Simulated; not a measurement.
## hypothetical GdZn2Si2: parallel and opposed starts

Aim: find out whether hypothetical GdZn2Si2 carries moments, and which collinear order costs least.

Program: an electronic-structure code. Level of theory: LDA with U = 6 eV on Gd f; plane-wave spin-polarised DFT, collinear, default PAW files, relaxation of atoms and cell. Results are calculated unless marked as measured.

### Step 1. The starting structure

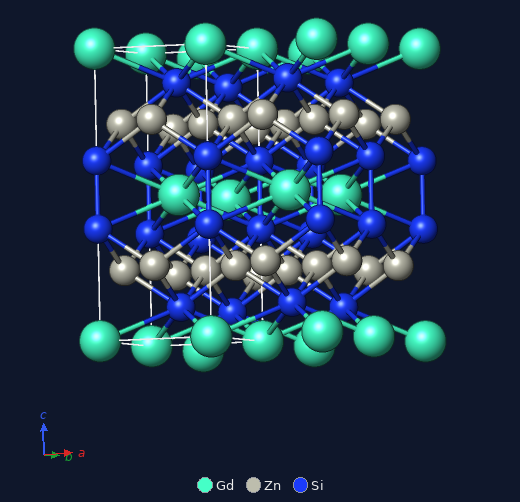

The cell as given, from a free direction (gadolinium teal, zinc light grey, silicon blue). 2×2×1 cells are drawn. This picture shows the conventional cell, with its axes. Some periodic images of atoms are drawn too.

### Step 2. Coarse relaxation

Lattice and positions are set free, within the symmetry that the program keeps.

The input, input.yaml:

```yaml
crystal:
  lattice:
    - [-2.112244, 2.112244, 5.053327]
    - [2.112244, -2.112244, 5.053327]
    - [2.112244, 2.112244, -5.053327]
  atoms:
    - { symbol: Gd, position: [0.0, 0.0, 0.0], spin: 7.0 }
    - { symbol: Zn, position: [0.25, 0.75, 0.5] }
    - { symbol: Zn, position: [0.75, 0.25, 0.5] }
    - { symbol: Si, position: [0.61649902, 0.61649902, 0.0] }
    - { symbol: Si, position: [0.38350098, 0.38350098, 0.0] }
magnetization:
  spin_polarized: true
kpoints:
  mp_grid: { grid: [8, 8, 8] }
hamiltonian:
  xc: lda
  hubbard: { sites: [{ species: Gd, l: f, u_eff: 6.0 }] }
scf:
  occupations: { method: fermi_dirac, width: 0.05 }
  lower_state_search: "off"
relax:
  adjacent_minimum: "off"
  f_tol: 0.05
  max_steps: 40
  cell: { stress_tol: 0.5 }
```

Run with:

```sh
> dft run input.yaml --threads 2 --pin off --max-ram 5120MiB --backend cpu --events-out ev --progress --plain --runs-dir out
```

Numbers of over 12 decimals in the logs are rounded to 6 here.

What it wrote:

```text
Gd: projections on atomic orbitals take those of the free atom [Kr 4d10] 4f7 5s2 5p6 5d1 6s2, of charge +0.00 (hamiltonian.pseudopotentials.projection_atoms); the dataset's partial waves leave at most 2.5e-4 of an orbital's norm unspanned inside its sphere
Zn: projections on atomic orbitals take those of the free atom [Ar] 3d10 4s2, of charge +0.00 (hamiltonian.pseudopotentials.projection_atoms); the dataset's partial waves leave at most 6.8e-7 of an orbital's norm unspanned inside its sphere
Si: projections on atomic orbitals take those of the free atom [Ne] 3s2 3p2, of charge +0.00 (hamiltonian.pseudopotentials.projection_atoms); the dataset's partial waves leave at most 6.1e-8 of an orbital's norm unspanned inside its sphere
Engine: dft, aarch64-unknown-linux-gnu
Pseudopotentials: kind: paw
Pseudopotential: Gd, paw, valence charge 18, recommended cutoff 420 eV (normal), Gd.paw
Pseudopotential: Zn, paw, valence charge 12, recommended cutoff 420 eV (normal), Zn.paw
Pseudopotential: Si, paw, valence charge 4, recommended cutoff 420 eV (normal), Si.paw
Functional definition: SPW92
  exchange = slater_x
  correlation = pw_c
Crystal: 5 atoms, lattice volume = 90.183 Å³
Basis set: ecut = 420 eV, 1725 PW (Γ)
Bands: 35, of which v1, the nominal top of the filled ones, is band 25 counted from 1 (24 counted from 0)
Symmetry: 16 space group operations
Space group: I4/mmm (ITA 139), of the structure as read, at distance tolerance 4.5e-5 Å
Magnetic group: BNS 139.531 (UNI 1191), of the structure as read, at distance tolerance 4.5e-5 Å
k-points: 59 of 512
Non-local potential: Gd, projectors of the file, l = 0: 3, l = 1: 2, l = 2: 2, l = 3: 3
Non-local potential: Zn, projectors of the file, l = 0: 2, l = 1: 2, l = 2: 3, l = 3: 1
Non-local potential: Si, projectors of the file, l = 0: 2, l = 1: 2, l = 2: 2
PAW form: soft (Blöchl's): semilocal exchange-correlation on the pseudo side does not see the compensation charge
PAW frozen core: Gd, regenerated for the run's functional, and the local potential with it (the file was generated under x = pbe(κ = 0.804, μ = 0.219515), c = pbe(β = 0.066725))
PAW frozen core: Zn, regenerated for the run's functional, and the local potential with it (the file was generated under x = pbe(κ = 0.804, μ = 0.219515), c = pbe(β = 0.066725))
PAW frozen core: Si, regenerated for the run's functional, and the local potential with it (the file was generated under x = pbe(κ = 0.804, μ = 0.219515), c = pbe(β = 0.066725))
PAW one-centre angular grid: Gd, 590 points (default); XC on 64 Gauss nodes
PAW one-centre angular grid: Zn, 590 points (default); XC on 64 Gauss nodes
PAW one-centre angular grid: Si, 110 points (default); XC on 64 Gauss nodes
Initial density: superposition of atomic densities (chi_scale 0.1, normalization cell, long waves kept (reshape's long-wave potential 0.00 eV rms))
Starting moments: Σ|m| = 7 μB on 1 of 5 sites
Initial wavefunctions: pseudopotential atomic-orbital guess
Functional: x = slater, c = lda
SCF iter   1: F=—  HF=-16838.093069 eV  |F-HF|=—  |Δ(HF+E_count)|=         —  Δρ=1.85e-1 (↑1.58e-1 ↓1.85e-1)  dr2=1.15e1  dr2_m=2.19e1  M=7.562 μB ∫|m|=7.698 μB  β_m=1.00  ethr=3.10e-3  ⟨swp⟩=6.7  Hψ=18564  notcnv=0
preconditioner: auto → Kerker (q_TF=auto, 2.473 Å⁻¹)  [metal: Δε(μ)=0.009 eV  Ē_g=9.420 eV  σ=0.050 eV  W_gap=0.04  n_scr=30 (ndim 8)  ℏωp=27.1 eV  f_vac=0.000  D(μ)=2.03/eV (n_scr^D=10)]
spin=Collinear: Kerker preconditioning applied to the charge; magnetization (m = ρ↑ − ρ↓) channel mixes plain (no charge-response kernel on spin).
SCF iter   2: F=—  HF=-16832.759953 eV  |F-HF|=—  |Δ(HF+E_count)|=    5.33e0  Δρ=2.48e-2 (↑1.51e-2 ↓2.48e-2)  dr2=2.28e0  dr2_m=8.97e-2  M=7.314 μB ∫|m|=7.450 μB  β_m=0.30  ethr=3.10e-3  ⟨swp⟩=2.7  Hψ=9292  notcnv=0  defer=186
[...]
relax step   2: F+E_penalty+E_count = -16838.50130232 eV  Δ(F+E_penalty+E_count) = -3.017e-1 eV  max|allowed force component| = 5.447e-2 eV/Å  Δτ_max = 0.0392 Å  P = -0.465 GPa  Ω = 83.228 Å³  energy of the carried Pulay correction = +2.701e-3 eV  (9 SCF iters, dr2 threshold 5.00e-7 eV, accepted)
[...]
relax step   4: F+E_penalty+E_count = -16838.53130566 eV  Δ(F+E_penalty+E_count) = -7.725e-3 eV  max|allowed force component| = 7.284e-2 eV/Å  Δτ_max = 0.0018 Å  P = +0.078 GPa  Ω = 82.657 Å³  energy of the carried Pulay correction = +2.964e-3 eV  (8 SCF iters, dr2 threshold 5.00e-7 eV, accepted)
[...]
relax step   6: F+E_penalty+E_count = -16838.53049183 eV  Δ(F+E_penalty+E_count) = +1.107e-3 eV  max|allowed force component| = 4.202e-3 eV/Å  Δτ_max = 0.0000 Å  P = +0.002 GPa  Ω = 82.712 Å³  stress off target by 7.13e-2 GPa  SCF on the basis re-selected at this cell (its energy is not comparable with the rows above)  (6 SCF iters)
basis re-selected at this cell: Δ(F+E_penalty+E_count) = +1.107e-3 eV, ΔP = -0.008 GPa vs the last step (what re-selecting the basis moved, of the pressure what is left beyond the Pulay correction that the steps carried, after the strain that the cell walked since its last selection, with what the two solves' SCF thresholds leave and, on support functions, any second-order correction that the steps lacked; it is no measure of the basis error at this ecutwfc). The dense FFT grid was sized anew with the basis: this SCF ran on 45×45×45 points, the steps before it on 40×40×40, so part of this shift can come from that change (see relax.cell in the input reference). [rest of the remark cut]
SCF converged after 6 iterations
Magnetization: 7.0741 μB (28.5371 up, 21.4629 down)
Absolute magnetization: 7.2447 μB (∫|ρ↑−ρ↓|, with the PAW one-centre terms)
Spin contamination: 0.0324 ħ² per cell (⟨S²⟩ above its minimum at these occupations)
Per-site moments (μB) at R_I (Å): [(7.056233, 1.248703), (-0.00911257, 1.018939), (-0.00911257, 1.018939), (-0.016756, 0.962675), (-0.016756, 0.962675)]
Free energy (F): -16838.530492 eV
Harris-Foulkes:  -16838.530492 eV  (|F-HF|=2.26e-9)
Internal energy: -16838.517867 eV  (E = F + TS)
E sigma→0 (E₀):  -16838.524179 eV
Entropy (-TS):   -0.012625 eV (-2.525 meV/atom)
Fermi energy:    12.861702 eV
--- Per-component energies (eV) ---
  E_band       = 128.918010
  E_kinetic    = 757.434337
  E_local      = -5428.989501  (includes V_loc(G=0)·N_el)
  E_nonlocal   = 1570.123787
  E_hartree    = 2303.943190
  E_xc         = -619.919889
  E_vxc        = -463.844135  (∫ρ·V_xc dr)
  E_hubbard    = 0.110591  (on-site DFT+U / exact-exchange correction)
  E_vhub       = -20.860235  (the Hubbard potential's part of the band-sum identity)
  E_paw        = -10719.649128  (= ΣΔE_a)
  E_vpaw       = -892.830949  (= ΣTr[D̂ρ^β])
  E_aug_tail   = -0.000715  (compensation charges beyond the density's cutoff)
  E_ewald      = -4706.132517
  E_core_change = 4.561977  (= ΣΔE_core)
  E_smearing   = -0.012625  (= −TS)
  E_closure    = 0.000000  (closes the sum)
  Σ components = -16838.530492   (vs F -16838.530492, Δ=0.00e0)
--- Forces (eV/Å), atoms counted from 1 ---
  atom   1  Gd     0.00000000     0.00000000    -0.00000000
  atom   2  Zn    -0.00000000     0.00000000    -0.00000000
  atom   3  Zn     0.00000000     0.00000000     0.00000000
  atom   4  Si     0.00000000    -0.00000000     0.00420213
  atom   5  Si    -0.00000000    -0.00000000    -0.00420213
  max |Σ_I F_I| component: 3.56e-17 eV/Å
--- Stress (GPa, compression-positive) ---
       -0.032280       0.000000      -0.000000
        0.000000      -0.032280       0.000000
       -0.000000       0.000000       0.071338
  P = ⅓ Tr σ = 0.0023 GPa (0.023 kbar)
Occupation matrices written to <dir>
--- Relaxed structure (5 steps of the walk, 5 accepted, 1 SCFs on fresh bases) ---
  F+E_penalty+E_count = -16838.53049183 eV   max|allowed force component| = 4.202e-3 eV/Å   (the final SCF, on the basis selected at the relaxed cell)
  cell:  # Å, volume = 82.7124 Å³
    - [-1.975106, 1.975106, 5.300657]
    - [1.975106, -1.975106, 5.300657]
    - [1.975106, 1.975106, -5.300657]
  atoms:
    - { symbol: Gd, position: [-2.7033570899562514e-19, -2.7033570899562485e-19, 0] }
    - { symbol: Zn, position: [0.250000, 0.750000, 0.500000] }
    - { symbol: Zn, position: [0.750000, 0.250000, 0.500000] }
    - { symbol: Si, position: [0.610069, 0.610069, 0] }
    - { symbol: Si, position: [0.389931, 0.389931, 0] }
```

The job ended after 70 s (2 threads of Arm Neoverse V2, shared host; peak memory 0.73 GiB).

Relaxation path:

| step | energy less that of the first step (eV) | largest force component (eV/Å) | pressure (GPa) | volume (Å³) |
| --- | --- | --- | --- | --- |
| 1 | 0.0000 | 0.0466 | -6.76 | 90.18 |
| 2 | -0.3017 | 0.0545 | -0.46 | 83.23 |
| 3 | -0.3240 | 0.0036 | 1.75 | 81.38 |
| 4 | -0.3317 | 0.0728 | 0.08 | 82.66 |
| 5 | -0.3320 | 0.0055 | 0.01 | 82.71 |
| 6* | -0.3309 | 0.0042 | 0.00 | 82.71 |

Relaxation steps marked * repeat the geometry before them on a plane-wave basis chosen anew for their cell, so energy and pressure can jump there.

The run keeps the 16 symmetry operations that it works with, so distortions that break them were not tested.

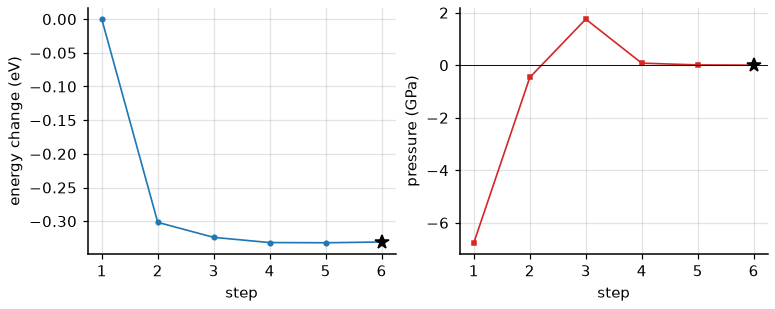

Energy and pressure along the relaxation. Stars mark steps on a basis chosen anew.

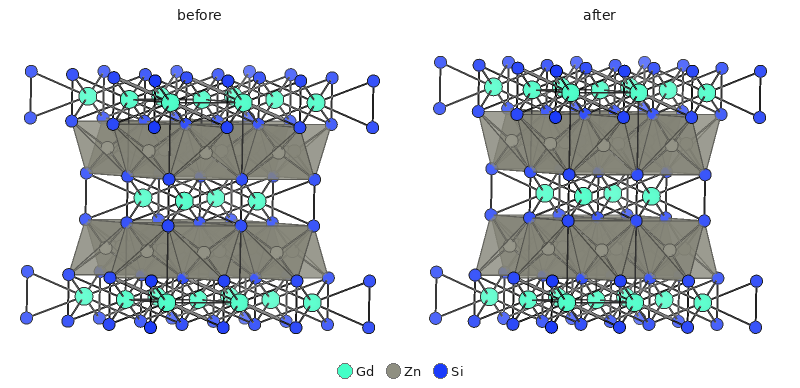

Before and after, at one scale.

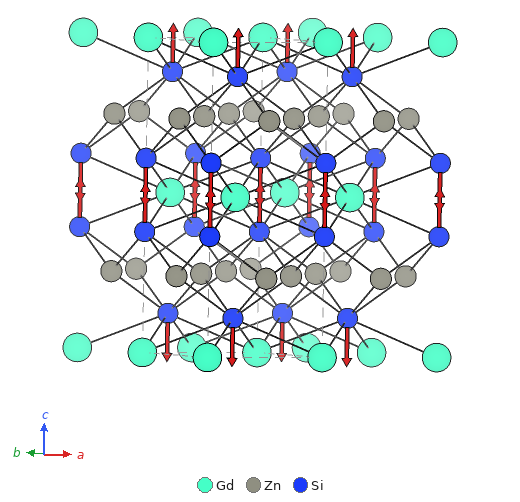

Displacements in the relaxation, exaggerated, measured against the changing cell; the longest in the cell stands for 0.07 Å. 2×2×1 conventional cells are drawn. Some periodic images of atoms are drawn too.

| conventional cell, symmetrised | before | after | change |
| --- | --- | --- | --- |
| a (Å) | 4.224 | 3.950 | -6.5 % |
| b (Å) | 4.224 | 3.950 | -6.5 % |
| c (Å) | 10.107 | 10.601 | +4.9 % |
| volume (Å³/atom) | 18.04 | 16.54 | -8.3 % |

The atoms that moved most (Å, as changes of fractional coordinates times the final cell):

| atom | dx | dy | dz | length |
| --- | --- | --- | --- | --- |
| Si4 | 0.000 | 0.000 | -0.068 | 0.068 |
| Si5 | 0.000 | 0.000 | 0.068 | 0.068 |

The relaxed structure:

```xyz
5
Lattice="-1.9751 1.9751 5.3007 1.9751 -1.9751 5.3007 1.9751 1.9751 -5.3007" Properties=species:S:1:pos:R:3 pbc="T T T"
Gd    0.0000    0.0000    0.0000
Zn    1.9751    0.0000    2.6503
Zn    0.0000    1.9751    2.6503
Si    0.0000    0.0000    6.4675
Si    0.0000    0.0000    4.1338
```

The relaxation ends with a largest force component of 0.0042 eV/Å and a pressure of 0.00 GPa.

### Step 3. Relaxation

This relaxation starts from the cell in which the run before ended, with a plane-wave basis chosen for that cell.

input.yaml, the sections that differ from step 2:

```yaml
crystal:
  lattice:
    - [-1.97510598, 1.97510598, 5.30065745]
    - [1.97510598, -1.97510598, 5.30065745]
    - [1.97510598, 1.97510598, -5.30065745]
  atoms:
    - { symbol: Gd, position: [0.0, 0.0, 0.0], spin: 7.0 }
    - { symbol: Zn, position: [0.25, 0.75, 0.5] }
    - { symbol: Zn, position: [0.75, 0.25, 0.5] }
    - { symbol: Si, position: [0.61006921, 0.61006921, 0.0] }
    - { symbol: Si, position: [0.38993079, 0.38993079, 0.0] }
kpoints:
  mp_grid: { grid: [12, 12, 12] }
relax:
  adjacent_minimum: "off"
  f_tol: 0.01
  max_steps: 60
  cell: {}
# magnetization, hamiltonian, scf: as in step 2
```

What it wrote:

```text
basis.fft_grid_basis auto: the FFT boxes are laid along the combinations [[1, 0, 1], [0, 1, 1], [0, 0, 1]] of the cell's own vectors, 3.950, 3.950 and 5.992 Å long. The dense box has 27×27×45 points. Along the cell's own vectors, as sized, it would have 45×45×45, 2.78 times as many. Of the 16 symmetry operations that the crystal satisfies within crystal.symmetry.tolerance (time reversal apart; of a slab, those that k [...]
[...]
Crystal: 5 atoms, lattice volume = 82.712 Å³
Basis set: ecut = 420 eV, 1613 PW (Γ), FFT grids on a1+a3, a2+a3, a3
Bands: 35, of which v1, the nominal top of the filled ones, is band 25 counted from 1 (24 counted from 0)
Symmetry: 16 space group operations
[...]
k-points: 163 of 1728
[...]
Starting moments: Σ|m| = 7 μB on 1 of 5 sites
[...]
SCF iter   1: F=—  HF=-16839.454937 eV  |F-HF|=—  |Δ(HF+E_count)|=         —  Δρ=1.95e-1 (↑1.66e-1 ↓1.95e-1)  dr2=1.74e1  dr2_m=2.16e1  M=7.416 μB ∫|m|=7.582 μB  β_m=1.00  ethr=3.10e-3  ⟨swp⟩=6.4  Hψ=52006  notcnv=0
[...]
SCF iter  17: F=-16838.523088 eV  HF=-16838.523088 eV  |F-HF|=2.27e-9  |Δ(HF+E_count)|=   6.47e-7  Δρ=1.67e-6 (↑9.56e-7 ↓1.67e-6)  dr2=7.66e-9  dr2_m=3.34e-10  M=7.090 μB ∫|m|=7.241 μB  ethr=2.00e-10  ⟨swp⟩=3.0  Hψ=44170  notcnv=0
SCF 1 converged in 17 iterations: F = -16838.523088 eV  dr2 = 7.66e-9
[...]
relax step   1: F+E_penalty+E_count = -16838.52308798 eV  Δ(F+E_penalty+E_count) = +0.000e0 eV  max|allowed force component| = 2.554e-2 eV/Å  Δτ_max = 0.0000 Å  P = +0.057 GPa  Ω = 82.712 Å³  (17 SCF iters, dr2 threshold 1.00e-7 eV, accepted)
[...]
relax step   2: F+E_penalty+E_count = -16838.52311800 eV  Δ(F+E_penalty+E_count) = -3.002e-5 eV  max|allowed force component| = 1.127e-2 eV/Å  Δτ_max = 0.0006 Å  P = +0.013 GPa  Ω = 82.749 Å³  energy of the carried Pulay correction = -1.548e-5 eV  (4 SCF iters, dr2 threshold 5.82e-8 eV, accepted)
[...]
relax step   4: F+E_penalty+E_count = -16838.52314222 eV  Δ(F+E_penalty+E_count) = -1.982e-5 eV  max|allowed force component| = 4.164e-4 eV/Å  Δτ_max = 0.0000 Å  P = -0.002 GPa  Ω = 82.761 Å³  stress off target by 4.16e-3 GPa  SCF on the basis re-selected at this cell (its energy is not comparable with the rows above)  (5 SCF iters)
basis re-selected at this cell: Δ(F+E_penalty+E_count) = -1.982e-5 eV, ΔP = +0.000 GPa vs the last step (what re-selecting the basis moved, of the pressure what is left beyond the Pulay correction that the steps carried, after the strain that the cell walked since its last selection, with what the two solves' SCF thresholds leave and, on support functions, any second-order correction that the steps lacked; it is no m [...]
SCF converged after 5 iterations
Magnetization: 7.0902 μB (28.5451 up, 21.4549 down)
Absolute magnetization: 7.2426 μB (∫|ρ↑−ρ↓|, with the PAW one-centre terms)
[...]
Per-site moments (μB) at R_I (Å): [(7.058583, 1.248890), (-0.0082957, 1.018928), (-0.0082957, 1.018928), (-0.014667, 0.964232), (-0.014667, 0.964232)]
Free energy (F): -16838.523142 eV
[...]
Internal energy: -16838.509631 eV  (E = F + TS)
E sigma→0 (E₀):  -16838.516387 eV
Entropy (-TS):   -0.013511 eV (-2.702 meV/atom)
Fermi energy:    12.845120 eV
[...]
--- Forces (eV/Å), atoms counted from 1 ---
  atom   1  Gd     0.00000000     0.00000000     0.00000000
  atom   2  Zn     0.00000000     0.00000000     0.00000000
  atom   3  Zn     0.00000000     0.00000000     0.00000000
  atom   4  Si     0.00000000     0.00000000     0.00041640
  atom   5  Si     0.00000000     0.00000000    -0.00041640
  max |Σ_I F_I| component: 1.28e-17 eV/Å
--- Stress (GPa, compression-positive) ---
       -0.000181      -0.000000      -0.000000
       -0.000000      -0.000181      -0.000000
        0.000000      -0.000000      -0.004164
  P = ⅓ Tr σ = -0.0015 GPa (-0.015 kbar)
Occupation matrices written to <dir>
--- Relaxed structure (3 steps of the walk, 3 accepted, 1 SCFs on fresh bases) ---
[...]
cell:  # Å, volume = 82.7610 Å³
    - [-1.974895, 1.974895, 5.304904]
    - [1.974895, -1.974895, 5.304904]
    - [1.974895, 1.974895, -5.304904]
  atoms:
    - { symbol: Gd, position: [0, 0, 0] }
    - { symbol: Zn, position: [0.250000, 0.75, 0.5] }
    - { symbol: Zn, position: [0.75, 0.250000, 0.5] }
    - { symbol: Si, position: [0.610159, 0.610159, 0] }
    - { symbol: Si, position: [0.389841, 0.389841, 0] }
```

The job ended after 1.8 min (2 threads; peak memory 1.2 GiB).

Little changed from the start: no atom moved by 0.005 Å and no cell edge by 0.1 %.

### Step 4. Start 1: ferro +

The first start has every moment pointing the same way.

input.yaml, the sections that differ from step 3:

```yaml
crystal:
  lattice:
    - [-1.97489539, 1.97489539, 5.30490409]
    - [1.97489539, -1.97489539, 5.30490409]
    - [1.97489539, 1.97489539, -5.30490409]
  atoms:
    - { symbol: Gd, position: [0.0, 0.0, 0.0], spin: 7.0 }
    - { symbol: Zn, position: [0.25, 0.75, 0.5] }
    - { symbol: Zn, position: [0.75, 0.25, 0.5] }
    - { symbol: Si, position: [0.61015905, 0.61015905, 0.0] }
    - { symbol: Si, position: [0.38984095, 0.38984095, 0.0] }
checkpoint:
  write: ground.run
  compress: false
  write_wavefunctions: false
  write_every: 100000
# magnetization, kpoints, hamiltonian, scf: as in step 3
# relax: removed
```

What it wrote:

```text
[...]
Crystal: 5 atoms, lattice volume = 82.761 Å³
Basis set: ecut = 420 eV, 1613 PW (Γ), FFT grids on a1+a3, a2+a3, a3
Bands: 35, of which v1, the nominal top of the filled ones, is band 25 counted from 1 (24 counted from 0)
Symmetry: 16 space group operations
[...]
k-points: 163 of 1728
[...]
Starting moments: Σ|m| = 7 μB on 1 of 5 sites
[...]
SCF iter   1: F=—  HF=-16839.453313 eV  |F-HF|=—  |Δ(HF+E_count)|=         —  Δρ=1.95e-1 (↑1.66e-1 ↓1.95e-1)  dr2=1.74e1  dr2_m=2.16e1  M=7.415 μB ∫|m|=7.582 μB  β_m=1.00  ethr=3.10e-3  ⟨swp⟩=6.4  Hψ=51837  notcnv=0
[...]
SCF iter  17: F=-16838.523142 eV  HF=-16838.523142 eV  |F-HF|=2.19e-9  |Δ(HF+E_count)|=   6.62e-7  Δρ=1.67e-6 (↑9.68e-7 ↓1.67e-6)  dr2=7.65e-9  dr2_m=3.33e-10  M=7.090 μB ∫|m|=7.242 μB  ethr=2.00e-10  ⟨swp⟩=1.7  Hψ=32398  notcnv=0
SCF 1 converged in 17 iterations: F = -16838.523142 eV  dr2 = 7.65e-9
[...]
SCF converged after 17 iterations
Magnetization: 7.0902 μB (28.5451 up, 21.4549 down)
Absolute magnetization: 7.2426 μB (∫|ρ↑−ρ↓|, with the PAW one-centre terms)
[...]
Per-site moments (μB) at R_I (Å): [(7.058577, 1.248890), (-0.00829526, 1.018928), (-0.00829526, 1.018928), (-0.014667, 0.964232), (-0.014667, 0.964232)]
Free energy (F): -16838.523142 eV
[...]
Internal energy: -16838.509631 eV  (E = F + TS)
E sigma→0 (E₀):  -16838.516387 eV
Entropy (-TS):   -0.013511 eV (-2.702 meV/atom)
Fermi energy:    12.845135 eV
[...]
Occupation matrices written to <dir>
```

Run time: 43 s. Hardware: 2 threads; peak memory 1 GiB.

Reading the cycles: dr2 is the Hartree energy of the density residual (eV), the measure of convergence; HF is the Harris–Foulkes estimate of the energy, which meets the free energy F at convergence.

Site moment by atom:

| atom | site moment (μB) |
| --- | --- |
| Gd1 | 7.06 |
| Zn2 | -0.01 |
| Zn3 | -0.01 |
| Si4 | -0.01 |
| Si5 | -0.01 |

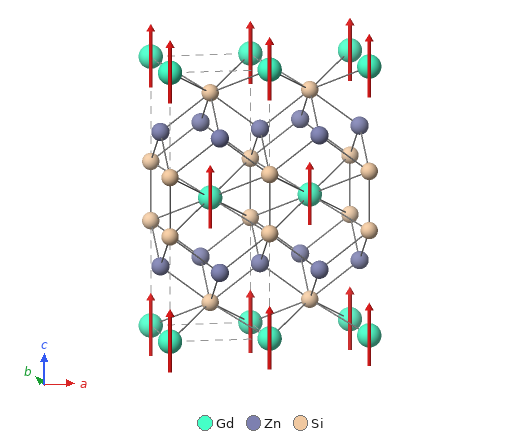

Site moment as arrows, the longest 7.06 μB. Up and down stand for the sign. Arrows give size and sign along the axis of quantisation, drawn up and down the page. 2×1×1 conventional cells are drawn. Some periodic images of atoms are drawn too.

The run ends ferromagnetic, with moments up to 7.06 μB.

(Continued in part 2 of 2.)

[Logs and program files are shortened in this print: banners, set-up blocks, solver, clock and traceback lines can be left out without a mark of their own.]

[Logs are printed without paths, hosts, clocks, repeated set-up lines and the standing remarks that a program may print on its own settings, such as how far it seeks lower states.]

[Hosts, paths, dates, database ids (printed as entryN), source tags and the programs' standing remarks are cut or masked in the printed files.]

[Where a cell is said to come from a database of computed structures, the database is the Materials Project.]
